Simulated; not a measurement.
# Single-point calculation, with input and output: MoTe₂

- system: MoTe₂ (6 atoms in the cell)
- method: DFT, r2SCAN, plane waves, PAW, no spin polarisation

The structure derives from a Materials Project entry.

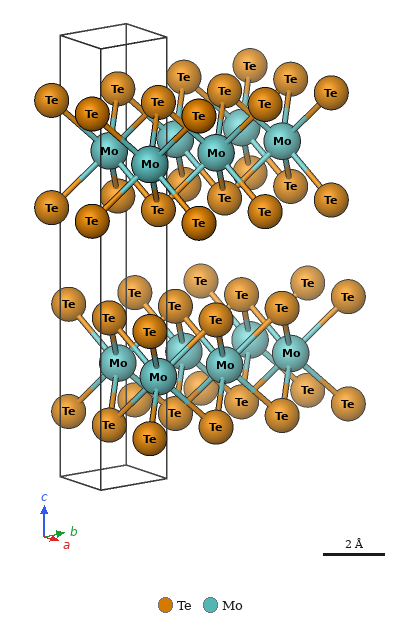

The input geometry (ball-and-stick view of the cell of the calculation, repeated 2 × 3 × 1, seen slightly off an axis; bonded neighbours outside the cell are drawn too).

## Input
```yaml
crystal:
  lattice:
    - [3.5632777357, 0.0, 0.0]
    - [-1.7816388679, 3.0858890399, 0.0]
    - [0.0, 0.0, 14.7317886616]
  atoms:
    - { symbol: Te, position: [0.3333333333, 0.6666666667, 0.6285171323] }
    - { symbol: Te, position: [0.6666666667, 0.3333333333, 0.1285171323] }
    - { symbol: Te, position: [0.6666666667, 0.3333333333, 0.3714828677] }
    - { symbol: Te, position: [0.3333333333, 0.6666666667, 0.8714828677] }
    - { symbol: Mo, position: [0.3333333333, 0.6666666667, 0.25] }
    - { symbol: Mo, position: [0.6666666667, 0.3333333333, 0.75] }
basis:
  ecutwfc: 500
kpoints:
  mp_grid: { grid: [8, 8, 1] }
hamiltonian:
  xc: r2scan
scf:
  occupations: { method: gaussian, width: 0.02 }
  initial_density: { chi_scale: 0.3 }
output:
  forces: true
  eigenvalues: true
  stress: true
```

Machine: 1 thread of Arm Neoverse V2, 24 GiB of memory available, shared host.

Run as:
```bash
dft run input.yaml --threads 1 --pin off --max-ram 3072MiB --backend cpu --events-out ev --progress --plain --runs-dir out
```

## The program's output
```
Engine: dft, aarch64-unknown-linux-gnu
Pseudopotentials: kind: paw
Pseudopotential: Te, paw, valence charge 16, recommended cutoff 500 eV (meta_gga), Te.paw
Pseudopotential: Mo, paw, valence charge 14, recommended cutoff 500 eV (meta_gga), Mo.paw
Functional definition: r2SCAN
  parameter k0 = 0.174
  parameter k1 = 0.065
  parameter a1 = 4.9479
  exchange = r2scan_x(k0 = k0, k1 = k1, a1 = a1)
  correlation = r2scan_c
Crystal: 6 atoms, lattice volume = 161.989 Å³
Basis set: ecut = 500 eV, 4145 PW (Γ), exchange–correlation on 108×108×432 points (64 copies of the dense FFT grid, shifted against one another)
Bands: 56, of which v1, the nominal top of the filled ones, is band 46 counted from 1 (45 counted from 0)
Symmetry: 24 space group operations
Space group: P63/mmc (ITA 194), of the structure as read, at distance tolerance 5.5e-5 Å
k-points: 10 of 64
Non-local potential: Te, projectors of the file, l = 0: 2, l = 1: 2, l = 2: 2, l = 3: 2
Non-local potential: Mo, projectors of the file, l = 0: 3, l = 1: 2, l = 2: 2, l = 3: 1
PAW form: soft (Blöchl's): semilocal exchange-correlation on the pseudo side does not see the compensation charge
PAW frozen core: Te, regenerated for the run's functional (the file was generated under x = pbe(κ = 0.804, μ = 0.2195149727645171), c = pbe(β = 0.06672455060314922))
PAW frozen core: Mo, regenerated for the run's functional (the file was generated under x = pbe(κ = 0.804, μ = 0.2195149727645171), c = pbe(β = 0.06672455060314922))
PAW one-centre angular grid: Te, 590 points (default); XC on 160 Gauss nodes
PAW one-centre angular grid: Mo, 590 points (default); XC on 160 Gauss nodes
Initial density: superposition of atomic densities (chi_scale 0.3, normalization cell, long waves kept (reshape's long-wave potential 0.05 eV rms))
Initial wavefunctions: pseudopotential atomic-orbital guess
Functional: x = r2scan, c = r2scan; τ floored in thin density (d = 2e-4 eV/Å³)
SCF iter   1: F=—  HF=-37918.423516 eV  |F-HF|=—  |Δ(HF+E_count)|=         —  Δρ=6.79e-2  dr2=1.40e1  dr2_τ=5.89e-1  ethr=3.10e-3  ⟨swp⟩=7.4  Hψ=2182  notcnv=0
preconditioner: auto → Resta (q_TF=auto, 2.483 Å⁻¹)  ε∞=5.5  [insulator: Δε(μ)=1.040 eV  Ē_g=8.263 eV  σ=0.020 eV  W_gap=1.00  n_scr=52 (ndim 8)  ℏωp=17.5 eV  f_vac=0.041  D(μ)=0.00/eV (n_scr^D=0)  ε∞_Penn≈5.5]
SCF iter   2: F=—  HF=-37916.621437 eV  |F-HF|=—  |Δ(HF+E_count)|=    1.80e0  Δρ=2.57e-2  dr2=3.91e0  dr2_τ=8.97e-1  ethr=3.10e-3  ⟨swp⟩=3.4  Hψ=1264  notcnv=0  defer=30
SCF iter   3: F=—  HF=-37916.294370 eV  |F-HF|=—  |Δ(HF+E_count)|=   3.27e-1  Δρ=1.44e-2  dr2=4.20e-1  dr2_τ=6.78e-3  ethr=3.10e-3  ⟨swp⟩=2.9  Hψ=718  notcnv=0  defer=17
automatic band count: iteration 3 solves 54 bands in place of 56: the levels show a gap, and the empty bands left out lie too high to hold charge; the band table lists the bands solved (type scf.n_extra_bands for more)
SCF iter   4: F=—  HF=-37916.285123 eV  |F-HF|=—  |Δ(HF+E_count)|=   9.25e-3  Δρ=3.97e-3  dr2=5.31e-2  dr2_τ=3.32e-3  ethr=4.56e-4  ⟨swp⟩=3.0  Hψ=943  notcnv=0  defer=24
SCF iter   5: F=—  HF=-37916.281071 eV  |F-HF|=—  |Δ(HF+E_count)|=   4.05e-3  Δρ=1.20e-3  dr2=4.20e-3  dr2_τ=2.87e-4  ethr=5.77e-5  ⟨swp⟩=2.8  Hψ=748  notcnv=0  defer=14
automatic band count: iteration 5 solves 53 bands in place of 54: the levels show a gap, and the empty bands left out lie too high to hold charge; the band table lists the bands solved (type scf.n_extra_bands for more)
SCF iter   6: F=—  HF=-37916.281018 eV  |F-HF|=—  |Δ(HF+E_count)|=   5.27e-5  Δρ=2.33e-4  dr2=1.20e-4  dr2_τ=1.55e-5  ethr=4.57e-6  ⟨swp⟩=2.0  Hψ=720  notcnv=0  defer=14
SCF iter   7: F=—  HF=-37916.281041 eV  |F-HF|=—  |Δ(HF+E_count)|=   2.21e-5  Δρ=1.20e-4  dr2=4.28e-5  dr2_τ=1.80e-6  ethr=1.30e-7  ⟨swp⟩=3.0  Hψ=971  notcnv=0  defer=14
SCF iter   8: F=—  HF=-37916.281134 eV  |F-HF|=—  |Δ(HF+E_count)|=   9.38e-5  Δρ=1.72e-5  dr2=6.35e-7  dr2_τ=1.75e-8  ethr=4.66e-8  ⟨swp⟩=2.0  Hψ=657  notcnv=0  defer=14
SCF iter   9: F=—  HF=-37916.281135 eV  |F-HF|=—  |Δ(HF+E_count)|=   4.24e-7  Δρ=8.06e-6  dr2=2.01e-7  dr2_τ=1.24e-8  ethr=1.09e-10  ⟨swp⟩=11.0  Hψ=2218  notcnv=0
SCF iter  10: F=-37916.281135 eV  HF=-37916.281135 eV  |F-HF|=4.95e-10  |Δ(HF+E_count)|=   1.42e-8  Δρ=1.21e-6  dr2=2.84e-9  dr2_τ=6.17e-11  ethr=1.09e-10  ⟨swp⟩=4.4  Hψ=1645  notcnv=0
SCF 1 converged in 10 iterations: F = -37916.281135 eV  dr2 = 2.84e-9
  greatest PAW one-centre occupation: 0.997 electrons in one spin orbital (limit 2), on the Te atom at site 3 (counted from 0), in its partial waves of l = 2
```

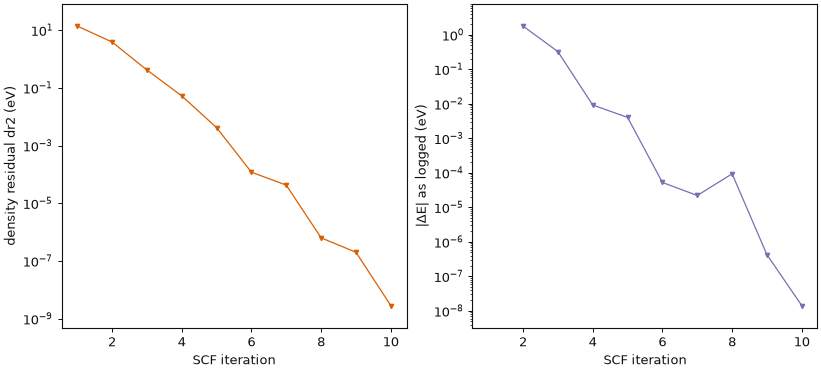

Convergence of the self-consistent field: density residual dr2 and size of the energy change against the SCF iteration. The residual falls at every step.

```
SCF converged after 10 iterations
Free energy (F): -37916.281135 eV
Harris-Foulkes:  -37916.281135 eV  (|F-HF|=4.95e-10)
Internal energy: -37916.281135 eV  (E = F + TS)
E sigma→0 (E₀):  -37916.281135 eV
Fermi energy:    11.521175 eV
--- Per-component energies (eV) ---
  E_band       = -1336.859768
  E_kinetic    = 1603.850264
  E_local      = -8542.115236  (includes V_loc(G=0)·N_el)
  E_nonlocal   = -953.654671
  E_hartree    = 4655.374070
  E_xc         = -817.853400
  E_vxc        = -958.933079  (∫ρ·V_xc dr)
  E_paw        = -25182.349651  (= ΣΔE_a)
  E_vpaw       = -1857.796856  (= ΣTr[D̂ρ^β])
  E_aug_tail   = -0.000160  (compensation charges beyond the density's cutoff)
  E_vtau       = 61.039340  (kinetic-family band-sum trace: ∫τ·v_τ [+ j·A + Jᵃ·Aᵃ] dr)
  E_ewald      = -8680.229367
  E_core_change = 0.697015  (= ΣΔE_core)
  E_smearing   = -0.000000  (= −TS)
  E_closure    = -0.000000  (closes the sum)
  Σ components = -37916.281135   (vs F -37916.281135, Δ=0.00e0)
--- Forces (eV/Å), atoms counted from 1 ---
  atom   1  Te    -0.00000000     0.00000000     0.01278154
  atom   2  Te     0.00000000    -0.00000000     0.01278154
  atom   3  Te     0.00000000    -0.00000000    -0.01278154
  atom   4  Te    -0.00000000     0.00000000    -0.01278154
  atom   5  Mo     0.00000000     0.00000000     0.00000000
  atom   6  Mo     0.00000000    -0.00000000     0.00000000
  max |Σ_I F_I| component: 5.78e-18 eV/Å
--- Stress (GPa, compression-positive) ---
        0.014335       0.000000       0.000000
        0.000000       0.014335       0.000000
        0.000000       0.000000       0.243203
  P = ⅓ Tr σ = 0.0906 GPa (0.906 kbar)
--- Band table (eV; the first three rows and the last of 10) ---
  k-point 0: bands = ["-51.7603", "-51.7603", "-26.5175", "-26.5175", "-26.5174", "-26.5174", "-26.4990", "-26.4990", "-26.4989", "-26.4989", "-26.4426", "-26.4426", "-26.4422", "-26.4422", "-26.4287", "-26.4287", "-26.4283", "-26.4283", "-26.4137", "-26.4130", "-26.4029", "-26.4022", "-25.1610", "-25.1610", "-25.0430", "-25.0430", "-25.0430", "-25.0430", "-2.2757", "-2.1212", "-1.2797", "-1.0229", "5.2956", "6.1332", "8.2871", "9.0729", "9.0729", "9.0806", "9.0806", "9.8816", "9.8816", "9.8987", "9.8987", "10.1814", "10.2454", "10.9588", "14.0121", "14.0121", "14.0758", "14.0758", "14.2910", "14.2910", "14.4160"]
  k-point 1: bands = ["-51.7591", "-51.7591", "-26.5151", "-26.5150", "-26.5141", "-26.5140", "-26.5027", "-26.5026", "-26.4960", "-26.4959", "-26.4442", "-26.4437", "-26.4433", "-26.4430", "-26.4337", "-26.4333", "-26.4290", "-26.4286", "-26.4124", "-26.4118", "-26.4011", "-26.4005", "-25.1486", "-25.1486", "-25.0635", "-25.0635", "-25.0463", "-25.0463", "-2.0562", "-1.9035", "-1.1249", "-0.8794", "5.5317", "6.3577", "8.1080", "8.6025", "8.6236", "9.1195", "9.2437", "9.2587", "9.5986", "9.6231", "9.8545", "10.2022", "10.6078", "10.7687", "13.3883", "13.4330", "13.4823", "13.5435", "13.8367", "13.9975", "14.1629"]
  k-point 2: bands = ["-51.7560", "-51.7560", "-26.5134", "-26.5133", "-26.5089", "-26.5088", "-26.5060", "-26.5059", "-26.4888", "-26.4888", "-26.4476", "-26.4472", "-26.4448", "-26.4447", "-26.4435", "-26.4432", "-26.4297", "-26.4292", "-26.4097", "-26.4094", "-26.3970", "-26.3965", "-25.1194", "-25.1193", "-25.1129", "-25.1129", "-25.0544", "-25.0544", "-1.4482", "-1.3049", "-0.6980", "-0.4887", "6.0960", "6.7931", "7.4713", "7.5627", "7.6169", "7.9940", "9.0327", "9.0696", "9.4029", "9.6839", "9.7224", "10.0500", "10.0792", "10.1936", "12.3851", "12.8690", "13.0457", "13.1326", "13.2017", "13.7586", "14.4061"]
  k-point 9: bands = ["-51.7508", "-51.7508", "-26.5285", "-26.5284", "-26.4995", "-26.4992", "-26.4891", "-26.4891", "-26.4858", "-26.4857", "-26.4642", "-26.4638", "-26.4492", "-26.4491", "-26.4355", "-26.4354", "-26.4338", "-26.4332", "-26.4081", "-26.4081", "-26.3903", "-26.3902", "-25.1656", "-25.1656", "-25.0995", "-25.0994", "-25.0707", "-25.0707", "0.0530", "0.0858", "0.3471", "0.3825", "5.9685", "6.0537", "6.1969", "6.2903", "7.2909", "7.3796", "7.7700", "7.8664", "7.9000", "7.9203", "9.0788", "9.1981", "10.7356", "10.8599", "12.1232", "12.1599", "12.7570", "13.2825", "13.3128", "13.3825", "14.7490"]
```

## Summary

- outcome: converged
- space group (tolerance 0.01 Å): P6₃/mmc (194)
- electrons treated: 92
- free energy: −37916.2811 eV
- Fermi energy: 11.521 eV
- gap on the k-point mesh: 1.13 eV
- pressure: 0.09 GPa
- largest force (length of the vector): 0.013 eV/Å
- wall time: 11 s
- peak memory: 0.73 GiB

Settings chosen away from the usual ones: scf.initial_density.chi_scale set to 0.3; kpoints.mp_grid.grid set to [8, 8, 1] (from [12, 12, 2]). These settings are looser than, or depart from, a standard set-up, so the numbers are not reference values for this system.
